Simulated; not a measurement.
# V_N-Be_Ga (+1) in a 54-atom cell of GaN (F-43m)

One charge state (+1) of a complex in GaN (F-43m), run in a cell of 54 host atoms with 1 site emptied and Be put on another atom's site.

Calculated with an electronic-structure code; plane-wave PAW DFT, r2SCAN; relaxation and single points of a defect supercell at fixed charge in a uniform background.

**1. Starting point**

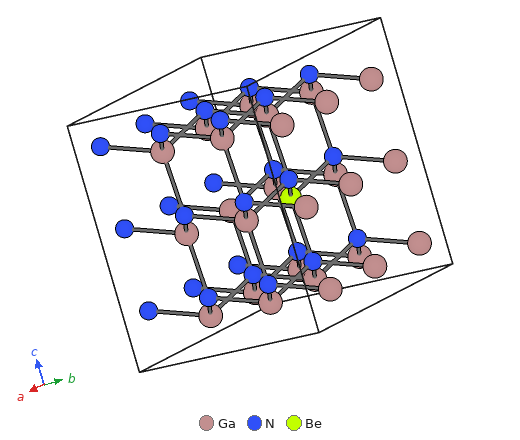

The cell as given, slightly off an axis (gallium pink, nitrogen blue, beryllium green).

The cell holds 53 atoms: 26 Ga, 26 N and 1 Be. Its edges and angles: a = 9.542 Å, b = 9.542 Å, c = 9.542 Å, α = 60.0°, β = 60.0°, γ = 60.0°. It derives from GaN (space group F-43m). Nearest the centre at fractional (0.375, 0.542, 0.375): Be32 at 0.97 Å, N16 at 2.45 Å, N31 at 2.45 Å, Ga44 at 2.45 Å, N33 at 2.45 Å, Ga28 at 2.45 Å, Ga27 at 2.45 Å, N26 at 3.33 Å. The cell carries charge +1.

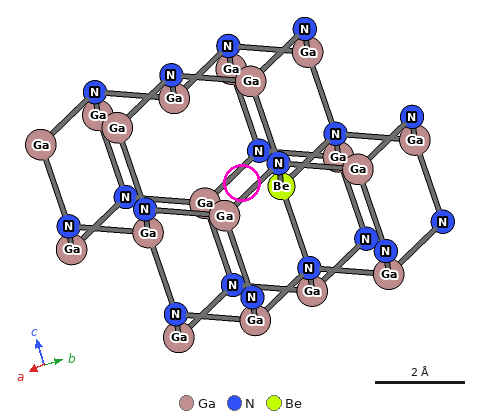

The atoms within 5 Å of the centre. A ring marks the centre wherever it is empty.

Coordinates:

```xyz
53
Lattice="0.0000 6.7473 6.7473 6.7473 0.0000 6.7473 6.7473 6.7473 0.0000" Properties=species:S:1:pos:R:3 pbc="T T T"
Ga    0.0000    0.0000    0.0000
N     1.1245    1.1245    1.1245
Ga    2.2491    2.2491    0.0000
N     3.3736    3.3736    1.1245
Ga    4.4982    4.4982    0.0000
N     5.6227    5.6227    1.1245
Ga    2.2491    0.0000    2.2491
N     3.3736    1.1245    3.3736
Ga    4.4982    2.2491    2.2491
N     5.6227    3.3736    3.3736
Ga    6.7473    4.4982    2.2491
N     7.8718    5.6227    3.3736
Ga    4.4982    0.0000    4.4982
N     5.6227    1.1245    5.6227
Ga    6.7473    2.2491    4.4982
N     7.8718    3.3736    5.6227
Ga    8.9964    4.4982    4.4982
N    10.1209    5.6227    5.6227
Ga    0.0000    2.2491    2.2491
N     1.1245    3.3736    3.3736
Ga    2.2491    4.4982    2.2491
N     3.3736    5.6227    3.3736
Ga    4.4982    6.7473    2.2491
N     5.6227    7.8718    3.3736
Ga    2.2491    2.2491    4.4982
N     3.3736    3.3736    5.6227
Ga    4.4982    4.4982    4.4982
Ga    6.7473    6.7473    4.4982
N     7.8718    7.8718    5.6227
Ga    4.4982    2.2491    6.7473
N     5.6227    3.3736    7.8718
Be    6.7473    4.4982    6.7473
N     7.8718    5.6227    7.8718
Ga    8.9964    6.7473    6.7473
N    10.1209    7.8718    7.8718
Ga    0.0000    4.4982    4.4982
N     1.1245    5.6227    5.6227
Ga    2.2491    6.7473    4.4982
N     3.3736    7.8718    5.6227
Ga    4.4982    8.9964    4.4982
N     5.6227   10.1209    5.6227
Ga    2.2491    4.4982    6.7473
N     3.3736    5.6227    7.8718
Ga    4.4982    6.7473    6.7473
N     5.6227    7.8718    7.8718
Ga    6.7473    8.9964    6.7473
N     7.8718   10.1209    7.8718
Ga    4.4982    4.4982    8.9964
N     5.6227    5.6227   10.1209
Ga    6.7473    6.7473    8.9964
N     7.8718    7.8718   10.1209
Ga    8.9964    8.9964    8.9964
N    10.1209   10.1209   10.1209
```

The host's dielectric constants go in as inputs: 6.00 for the electrons alone, 10.56 with the ions, computed on the host (DFPT, PBEsol, on the r2SCAN cell), and a cell off the functional's own equilibrium shifts the ionic part.

The cell's shortest repeat is 9.5 Å.

Spin is on, and the cell's moment is fixed at 1 μB.

**2. Relaxation, r2SCAN**

Each atom starts 0.05 Å or so off its site in a random direction: a symmetric start keeps its symmetry, and would miss off-centre moves and Jahn–Teller distortions. Forces are taken on a 2×2×2 shifted mesh. The cell holds 1 electron fewer than the neutral one, with a uniform background that keeps it neutral on the whole. The electron count is odd, so at least one spin is unpaired; this run locks the moment at 1 μB.

qp1_M1.relax/input.yaml reads:

```yaml
crystal:
  lattice:
    - [0.0, 2.24909694, 2.24909694]
    - [2.24909694, 0.0, 2.24909694]
    - [2.24909694, 2.24909694, 0.0]
  atoms:
    - { symbol: Ga, position: [0.0, 0.0, 0.0] }
    - { symbol: "N", position: [0.25, 0.25, 0.25] }
  supercell: [3, 3, 3]
  defects: [{ vacancy: 27 }, { substitution: { at: 32, symbol: Be } }]
total_charge: 1
basis:
  ecutwfc: 500
  xc_grid: 2
hamiltonian:
  xc: r2scan
  pseudopotentials: { kind: paw, paw: { folder: soft_1 } }
kpoints:
  mp_grid: { grid: [2, 2, 2], shift: [0.5, 0.5, 0.5] }
magnetization:
  spin_polarized: true
  initial_magnetization: 1
  spin_locking: { lock_magnetization: hard }
scf:
  occupations: { method: fixed }
  max_iter: 80
output:
  forces: true
  charged_corrections:
    epsilon: 6.0
    static_epsilon: 10.56
    defect_position: [0.375, 0.541667, 0.375]
relax:
  f_tol: 0.02
  max_steps: 80
  random_displacement: { amplitude: 0.05, seed: 8910 }
checkpoint:
  write: "../qp1_M1.relax.run"
  compress: false
  write_wavefunctions: true
  write_every: 100000
```

On the command line:

```bash
$ dft run input.yaml --threads 8 --pin off --max-ram 15073MiB --backend cpu --events-out ev --progress --plain --runs-dir out
```

Numbers of over 12 decimals in the logs are rounded to 6 here.

Log:

```text
[... repeated set-up lines and file paths are left out, and long positions are rounded to six places ...]
Warning: This run holds its total moment fixed (magnetization.spin_locking.lock_magnetization: hard) and mixes its density by anderson or broyden (scf.mixing.algorithm, typed or taken by auto). [...]
Engine: dft, aarch64-unknown-linux-gnu
Pseudopotentials: kind: paw
Pseudopotential: Ga, paw, valence charge 13, recommended cutoff 500 eV (meta_gga), soft_1/Ga.paw
Pseudopotential: N, paw, valence charge 5, recommended cutoff 500 eV (meta_gga), soft_1/N.paw
Pseudopotential: Be, paw, valence charge 2, recommended cutoff 500 eV (meta_gga), soft_1/Be.paw
Functional definition: r2SCAN
  parameter k0 = 0.174
  parameter k1 = 0.065
  parameter a1 = 4.9479
  exchange = r2scan_x(k0 = k0, k1 = k1, a1 = a1)
  correlation = r2scan_c
Crystal: 53 atoms, lattice volume = 614.353 Å³
Basis set: ecut = 500 eV, 15593 PW (Γ), exchange–correlation on 144×144×144 points (8 copies of the dense FFT grid, shifted against one another)
Bands: 288, of which v1, the nominal top of the filled ones, is band 235 counted from 1 (234 counted from 0)
Symmetry: 1 space group operations
k-points: 4 of 8 (time reversal used)
Non-local potential: Ga, projectors of the file, l = 0: 2, l = 1: 2, l = 2: 3, l = 3: 1
Non-local potential: N, projectors of the file, l = 0: 2, l = 1: 2, l = 2: 1
Non-local potential: Be, projectors of the file, l = 0: 2, l = 1: 2, l = 2: 1
PAW form: soft (Blöchl's): semilocal exchange-correlation on the pseudo side does not see the compensation charge
PAW frozen core: Ga, regenerated for the run's functional (the file was generated under x = pbe(κ = 0.804, μ = 0.219515), c = pbe(β = 0.066725))
PAW frozen core: N, regenerated for the run's functional (the file was generated under x = pbe(κ = 0.804, μ = 0.219515), c = pbe(β = 0.066725))
PAW frozen core: Be, regenerated for the run's functional (the file was generated under x = pbe(κ = 0.804, μ = 0.219515), c = pbe(β = 0.066725))
PAW one-centre angular grid: Ga, 590 points (default); XC on 160 Gauss nodes
PAW one-centre angular grid: N, 302 points (default); XC on 160 Gauss nodes
PAW one-centre angular grid: Be, 302 points (default); XC on 224 Gauss nodes
Initial density: superposition of atomic densities (chi_scale 0.1, normalization cell, long waves kept (reshape's long-wave potential 0.19 eV rms))
Starting moments: Σ|m| = 1 μB on 53 of 53 sites
Initial wavefunctions: pseudopotential atomic-orbital guess
Functional: x = r2scan, c = r2scan; τ floored in thin density (d = 2e-4 eV/Å³)
SCF iter   1: F=—  HF=-108699.456621 eV  |F-HF|=—  |Δ(HF+E_count)|=         —  Δρ=6.12e-2 (↑5.87e-2 ↓6.12e-2)  dr2=7.00e1  dr2_τ=1.82e0  dr2_m=5.63e-2  M=1.000 μB ∫|m|=1.054 μB  β_m=1.20  ethr=3.10e-3  ⟨swp⟩=4.0  Hψ=6092  notcnv=0  defer=400
preconditioner: auto → Resta (q_TF=auto, 2.608 Å⁻¹)  ε∞=4.3  [insulator: Δε(μ)=0.467 eV  Ē_g=17.815 eV  n_scr=168 (ndim 8)  ℏωp=32.4 eV  f_vac=0.000  ε∞_Penn≈4.3]
spin=Collinear: Resta preconditioning applied to the charge; magnetization (m = ρ↑ − ρ↓) channel mixes plain (no charge-response kernel on spin).
SCF iter   2: F=—  HF=-108687.418559 eV  |F-HF|=—  |Δ(HF+E_count)|=    1.20e1  Δρ=3.81e-2 (↑3.81e-2 ↓3.75e-2)  dr2=2.47e1  dr2_τ=9.91e-2  dr2_m=1.60e-3  M=1.000 μB ∫|m|=1.129 μB  β_m=1.20  ethr=3.10e-3  ⟨swp⟩=2.2  Hψ=4364  notcnv=0  defer=397  κ⁻¹=1.0e0(r=1)
SCF iter   3: F=—  HF=-108684.968128 eV  |F-HF|=—  |Δ(HF+E_count)|=    2.45e0  Δρ=1.72e-2 (↑1.66e-2 ↓1.72e-2)  dr2=3.80e0  dr2_τ=2.36e-2  dr2_m=1.07e-2  M=1.000 μB ∫|m|=1.123 μB  β_m=1.20  ethr=3.10e-3  ⟨swp⟩=2.2  Hψ=3527  notcnv=0  defer=403  κ⁻¹=7.5e-2(r=2)
SCF iter   4: F=—  HF=-108684.852689 eV  |F-HF|=—  |Δ(HF+E_count)|=   1.15e-1  Δρ=9.89e-3 (↑9.69e-3 ↓9.89e-3)  dr2=1.52e0  dr2_τ=1.16e-2  dr2_m=4.43e-3  M=1.000 μB ∫|m|=1.143 μB  β_m=1.20  ethr=8.10e-4  ⟨swp⟩=2.0  Hψ=2313  notcnv=0  defer=412  κ⁻¹=1.0e-2(r=3)
SCF iter   5: F=—  HF=-108684.713389 eV  |F-HF|=—  |Δ(HF+E_count)|=   1.39e-1  Δρ=2.82e-3 (↑2.82e-3 ↓2.76e-3)  dr2=1.58e-1  dr2_τ=2.07e-3  dr2_m=1.20e-2  M=1.000 μB ∫|m|=1.216 μB  β_m=1.20  ethr=3.24e-4  ⟨swp⟩=2.8  Hψ=3103  notcnv=0  defer=412  κ⁻¹=2.6e-3(r=4)
SCF iter   6: F=—  HF=-108684.765285 eV  |F-HF|=—  |Δ(HF+E_count)|=   5.19e-2  Δρ=2.03e-3 (↑1.87e-3 ↓2.03e-3)  dr2=5.92e-2  dr2_τ=4.09e-4  dr2_m=8.26e-4  M=1.000 μB ∫|m|=1.190 μB  β_m=1.20  ethr=3.37e-5  ⟨swp⟩=3.0  Hψ=3958  notcnv=0  defer=412  κ⁻¹=1.0e-3(r=5)
SCF iter   7: F=—  HF=-108684.787435 eV  |F-HF|=—  |Δ(HF+E_count)|=   2.21e-2  Δρ=1.34e-3 (↑1.34e-3 ↓1.25e-3)  dr2=2.01e-2  dr2_τ=1.08e-4  dr2_m=2.39e-4  M=1.000 μB ∫|m|=1.170 μB  β_m=1.20  ethr=1.26e-5  ⟨swp⟩=2.2  Hψ=3728  notcnv=0  defer=412  κ⁻¹=2.5e-4(r=6)
SCF iter   8: F=—  HF=-108684.795859 eV  |F-HF|=—  |Δ(HF+E_count)|=   8.42e-3  Δρ=7.99e-4 (↑7.67e-4 ↓7.99e-4)  dr2=6.87e-3  dr2_τ=4.16e-5  dr2_m=4.52e-5  M=1.000 μB ∫|m|=1.165 μB  β_m=1.20  ethr=4.29e-6  ⟨swp⟩=2.9  Hψ=3519  notcnv=0  defer=412  κ⁻¹=8.3e-5(r=7)
SCF iter   9: F=—  HF=-108684.798426 eV  |F-HF|=—  |Δ(HF+E_count)|=   2.57e-3  Δρ=2.36e-4 (↑1.90e-4 ↓2.36e-4)  dr2=7.79e-4  dr2_τ=7.51e-6  dr2_m=4.87e-5  M=1.000 μB ∫|m|=1.163 μB  β_m=1.20  ethr=1.47e-6  ⟨swp⟩=2.0  Hψ=3764  notcnv=0  defer=412  κ⁻¹=1.8e-5(r=8)
SCF iter  10: F=—  HF=-108684.798509 eV  |F-HF|=—  |Δ(HF+E_count)|=   8.34e-5  Δρ=1.43e-4 (↑8.90e-5 ↓1.43e-4)  dr2=3.03e-4  dr2_τ=2.69e-6  dr2_m=2.09e-5  M=1.000 μB ∫|m|=1.164 μB  β_m=1.20  ethr=1.66e-7  ⟨swp⟩=2.0  Hψ=3608  notcnv=0  defer=412  κ⁻¹=1.1e-5(r=8)
SCF iter  11: F=—  HF=-108684.798640 eV  |F-HF|=—  |Δ(HF+E_count)|=   1.31e-4  Δρ=8.21e-5 (↑6.01e-5 ↓8.21e-5)  dr2=8.83e-5  dr2_τ=8.40e-7  dr2_m=4.92e-6  M=1.000 μB ∫|m|=1.165 μB  β_m=1.20  ethr=6.46e-8  ⟨swp⟩=2.0  Hψ=3604  notcnv=0  defer=412  κ⁻¹=1.4e-5(r=8)
SCF iter  12: F=—  HF=-108684.798734 eV  |F-HF|=—  |Δ(HF+E_count)|=   9.36e-5  Δρ=3.55e-5 (↑3.53e-5 ↓3.55e-5)  dr2=1.34e-5  dr2_τ=1.24e-7  dr2_m=1.06e-7  M=1.000 μB ∫|m|=1.166 μB  β_m=1.20  ethr=1.88e-8  ⟨swp⟩=2.0  Hψ=3634  notcnv=0  defer=412  κ⁻¹=5.9e-6(r=8)
SCF iter  13: F=-108684.798773 eV  HF=-108684.798762 eV  |F-HF|=1.13e-5  |Δ(HF+E_count)|=   2.76e-5  Δρ=2.15e-5 (↑2.14e-5 ↓2.15e-5)  dr2=4.62e-6  dr2_τ=3.42e-8  dr2_m=2.40e-8  M=1.000 μB ∫|m|=1.166 μB  ethr=2.13e-9  ⟨swp⟩=3.0  Hψ=6088  notcnv=0
SCF 1 converged in 13 iterations: F = -108684.798773 eV  dr2 = 4.62e-6
  greatest PAW one-centre occupation: 0.994 electrons in one spin orbital (limit 2), on the Ga atom at site 49 (counted from 0), in its partial waves of l = 2
[...]
SCF iter   3: F=—  HF=-108687.934414 eV  |F-HF|=—  |Δ(HF+E_count)|=   1.32e-5  Δρ=6.27e-5 (↑6.13e-5 ↓6.27e-5)  dr2=3.47e-5  dr2_τ=1.08e-7  dr2_m=4.44e-8  M=1.000 μB ∫|m|=1.077 μB  β_m=1.20  ethr=2.28e-8  ⟨swp⟩=2.0  Hψ=2917  notcnv=0  defer=382  κ⁻¹=1.2e-1(r=2)
SCF iter   4: F=—  HF=-108687.934375 eV  |F-HF|=—  |Δ(HF+E_count)|=   3.89e-5  Δρ=9.81e-6 (↑9.81e-6 ↓9.57e-6)  dr2=2.98e-6  dr2_τ=1.08e-8  dr2_m=1.10e-8  M=1.000 μB ∫|m|=1.077 μB  β_m=1.20  ethr=7.40e-9  ⟨swp⟩=2.0  Hψ=3745  notcnv=0  defer=382  κ⁻¹=6.1e-3(r=3)
SCF iter   5: F=—  HF=-108687.934376 eV  |F-HF|=—  |Δ(HF+E_count)|=   1.43e-6  Δρ=6.30e-6 (↑6.30e-6 ↓6.13e-6)  dr2=1.32e-6  dr2_τ=3.53e-9  dr2_m=4.43e-9  M=1.000 μB ∫|m|=1.077 μB  β_m=1.20  ethr=6.35e-10  ⟨swp⟩=2.0  Hψ=3588  notcnv=0  defer=382  κ⁻¹=2.4e-3(r=4)
SCF iter   6: F=—  HF=-108687.934377 eV  |F-HF|=—  |Δ(HF+E_count)|=   5.56e-7  Δρ=3.71e-6 (↑3.36e-6 ↓3.71e-6)  dr2=3.37e-7  dr2_τ=1.10e-9  dr2_m=4.10e-9  M=1.000 μB ∫|m|=1.077 μB  β_m=1.20  ethr=2.81e-10  ⟨swp⟩=2.0  Hψ=3590  notcnv=0  defer=382  κ⁻¹=5.2e-4(r=5)
SCF iter   7: F=—  HF=-108687.934377 eV  |F-HF|=—  |Δ(HF+E_count)|=   1.80e-8  Δρ=1.17e-6 (↑1.17e-6 ↓1.14e-6)  dr2=3.45e-8  dr2_τ=1.42e-10  dr2_m=1.09e-9  M=1.000 μB ∫|m|=1.077 μB  β_m=1.20  ethr=2.13e-11  ⟨swp⟩=3.0  Hψ=6088  notcnv=0  κ⁻¹=1.9e-4(r=6)
SCF iter   8: F=-108687.934377 eV  HF=-108687.934377 eV  |F-HF|=2.50e-8  |Δ(HF+E_count)|=   6.10e-9  Δρ=6.63e-7 (↑6.59e-7 ↓6.63e-7)  dr2=1.09e-8  dr2_τ=3.94e-11  dr2_m=4.70e-11  M=1.000 μB ∫|m|=1.077 μB  ethr=7.36e-12  ⟨swp⟩=3.0  Hψ=5000  notcnv=0
SCF 6 converged in 8 iterations: F = -108687.934377 eV  dr2 = 1.09e-8
relax step   6: F+E_penalty+E_count = -108687.93437678 eV  Δ(F+E_penalty+E_count) = -1.916e-4 eV  max|allowed force component| = 8.455e-3 eV/Å  Δτ_max = 0.0042 Å  (8 SCF iters, accepted)
NSCF: frozen V_eff on 4 k-points
the band table was solved once a step of the walk had ended and its energy, with any forces and stress, was formed, with the checks that follow a solve (9212 applications of the Hamiltonian). They found nothing against the state; [...]
iter 1 solved again at ethr=2.33e-12 eV; its pass at ethr=3.10e-3 eV (dr2=1.09e-8 eV) is discarded
SCF iter   1: F=—  HF=-108687.934377 eV  |F-HF|=—  |Δ(HF+E_count)|=         —  Δρ=6.64e-7 (↑6.59e-7 ↓6.64e-7)  dr2=1.09e-8  dr2_τ=3.94e-11  dr2_m=4.76e-11  M=1.000 μB ∫|m|=1.077 μB  β_m=1.20  ethr=2.33e-12  ⟨swp⟩=2.5  Hψ=8163  notcnv=0
SCF iter   2: F=-108687.934377 eV  HF=-108687.934377 eV  |F-HF|=1.35e-8  |Δ(HF+E_count)|=   1.45e-8  Δρ=5.25e-7 (↑5.13e-7 ↓5.25e-7)  dr2=6.78e-9  dr2_τ=2.12e-11  dr2_m=4.87e-12  M=1.000 μB ∫|m|=1.077 μB  ethr=2.32e-12  ⟨swp⟩=2.5  Hψ=4216  notcnv=0
SCF 7 converged in 2 iterations: F = -108687.934377 eV  dr2 = 6.78e-9
NSCF: frozen V_eff on 4 k-points
the band table was solved once a step of the walk had ended and its energy, with any forces and stress, was formed, with the checks that follow a solve (6934 applications of the Hamiltonian). They found nothing against the state; [...]
SCF converged after 2 iterations
Stability not checked: this state was not tested for a lower state beside it, because the mixer in use, unlike msr1, does not test its closes by its own steps (another_mixer; see scf.mixing.algorithm and scf.lower_state_search)
Magnetization: 1.0000 μB (235.0000 up, 234.0000 down)
Absolute magnetization: 1.0846 μB (∫|ρ↑−ρ↓|, with the PAW one-centre terms)
Spin contamination: 0.0030 ħ² per cell (⟨S²⟩ above its minimum at these occupations)
Per-site moments (μB) at R_I (Å): [(-1.592505306481127e-5, 0.801041), (0.00128009, 0.800217), (0.00217387, 0.804314), [... 50 left out ...]
Free energy (F): -108687.934377 eV
Harris-Foulkes:  -108687.934377 eV  (|F-HF|=1.35e-8)
Internal energy: -108687.934377 eV  (E = F + TS)
E sigma→0 (E₀):  -108687.934377 eV
Fermi energy:    9.491070 (↑ 9.491070, ↓ 8.943861) eV
--- Per-component energies (eV) ---
  E_band       = -569.827267
  E_kinetic    = 6249.517540
  E_local      = -38696.960682  (includes V_loc(G=0)·N_el)
  E_nonlocal   = -1380.968978
  E_hartree    = 24223.125274
  E_xc         = -3017.820782
  E_vxc        = -3643.732474  (∫ρ·V_xc dr)
  E_paw        = -55728.933511  (= ΣΔE_a)
  E_vpaw       = -11742.864321  (= ΣTr[D̂ρ^β])
  E_aug_tail   = 0.000489  (compensation charges beyond the density's cutoff)
  E_vtau       = 198.932239  (kinetic-family band-sum trace: ∫τ·v_τ [+ j·A + Jᵃ·Aᵃ] dr)
  E_ewald      = -40318.133316
  E_core_change = -17.760411  (= ΣΔE_core)
  E_smearing   = -0.000000  (= −TS)
  E_closure    = 0.000000  (closes the sum)
  E_deformation_potential = 17.641276  (in the stress; not in F)
  Σ components = -108687.934377   (vs F -108687.934377, Δ=0.00e0)
--- Forces (eV/Å), atoms counted from 1 ---
  atom   1  Ga     0.00096158     0.00461970    -0.00168956
  atom   2  N      0.00168828    -0.00203462     0.00220854
  [... 7 atoms left out ...]
  atom  10  N     -0.00298340     0.00030893    -0.00382123
  [... 5 atoms left out ...]
  atom  16  N      0.00021876     0.00270550    -0.00102343
  [... 9 atoms left out ...]
  atom  26  N     -0.00456106    -0.00206325    -0.00253571
  atom  27  Ga     0.00116677    -0.00095822     0.00533237
  atom  28  Ga     0.00291843     0.00077522    -0.00573405
  [... 2 atoms left out ...]
  atom  31  N     -0.00438112     0.00068376     0.00261008
  atom  32  Be     0.00467244    -0.00844847     0.00221081
  atom  33  N     -0.00045000     0.00276304     0.00013318
  [... 10 atoms left out ...]
  atom  44  Ga    -0.00072334    -0.00795248    -0.00400202
  [... 3 atoms left out ...]
  atom  48  Ga    -0.00510977    -0.00393955    -0.00117776
  [... 5 atoms left out ...]
  max |Σ_I F_I| component: 2.09e-3 eV/Å
--- Charged-cell corrections in eV (Makov–Payne, q = +1.000 e, ε = 10.560) ---
  F (periodic)     = -108687.934377  (uncorrected; the corrections below are reported, never added to it)
  E_corr1          = +0.231646  (monopole, q²α_M/2εL)
  F Makov-Payne    = -108687.702731  (F + E_corr1; no measured alignment; for a localised charge, not one spread in a band: unchecked)
  no potential alignment in this run, which stands beside a crystal: run the host's input off dft write-host-input, and read the two finished runs by dft place-levels (neither reads a slab, a wire or a sheet, whose cell leaves a vacuum)
--- Band table (eV; the first three rows and the last of 8) ---
  k-point 0 ↑: bands = ["-7.6188", "-7.2075", "-7.0884", "-7.0601", [... 280 left out ...] "18.3826", "18.5837", "18.7110", "19.1081"]
  k-point 1 ↑: bands = ["-7.4530", "-7.3097", "-7.2085", "-7.0640", [... 280 left out ...] "18.2162", "18.4458", "18.7068", "18.8184"]
  [... further k-points left out ...]
--- Relaxed structure (6 steps of the walk, 6 accepted, 0 SCFs on fresh bases) ---
  F+E_penalty+E_count = -108687.93437678 eV   max|allowed force component| = 8.455e-3 eV/Å
  atoms:
    - { symbol: Ga, position: [-0.000664, 5.748605163863823e-5, 0.000394] }
    - { symbol: N, position: [0.081902, 0.085564, 0.082971] }
    [... 7 atoms left out ...]
    - { symbol: N, position: [0.084026, 0.417441, 0.417755] }
    [... 5 atoms left out ...]
    - { symbol: N, position: [0.099691, 0.746777, 0.410350] }
    [... 9 atoms left out ...]
    - { symbol: N, position: [0.416637, 0.417407, 0.085197] }
    - { symbol: Ga, position: [0.328246, 0.323237, 0.329439] }
    - { symbol: Ga, position: [0.328259, 0.323270, 0.686283] }
    [... 2 atoms left out ...]
    - { symbol: N, position: [0.409237, 0.746791, 0.100799] }
    - { symbol: Be, position: [0.314373, 0.721813, 0.315440] }
    - { symbol: N, position: [0.409226, 0.746734, 0.410322] }
    [... 10 atoms left out ...]
    - { symbol: Ga, position: [0.685659, 0.323129, 0.329237] }
    [... 3 atoms left out ...]
    - { symbol: Ga, position: [0.660077, 0.669365, 0.005213] }
    [... 5 atoms left out ...]
```

It took 6.8 min on 8 threads of Arm Neoverse V2, shared host; peak memory 9.4 GiB; 50 min of CPU time.

(Continued in part 2 of 2.)

[Logs are printed without paths, hosts, clocks, repeated set-up lines and the standing remarks that a program may print on its own settings, such as how far it seeks lower states.]

[Hosts, paths, dates, database ids (printed as entryN), source tags and the programs' standing remarks are cut or masked in the printed files.]

[A defect's name tells the site on which it was built; relaxed atoms can leave that site.]

[For some hosts the program warned that the k-mesh of the response run may be too coarse for force constants and the static dielectric constant; such warnings are not shown here.]
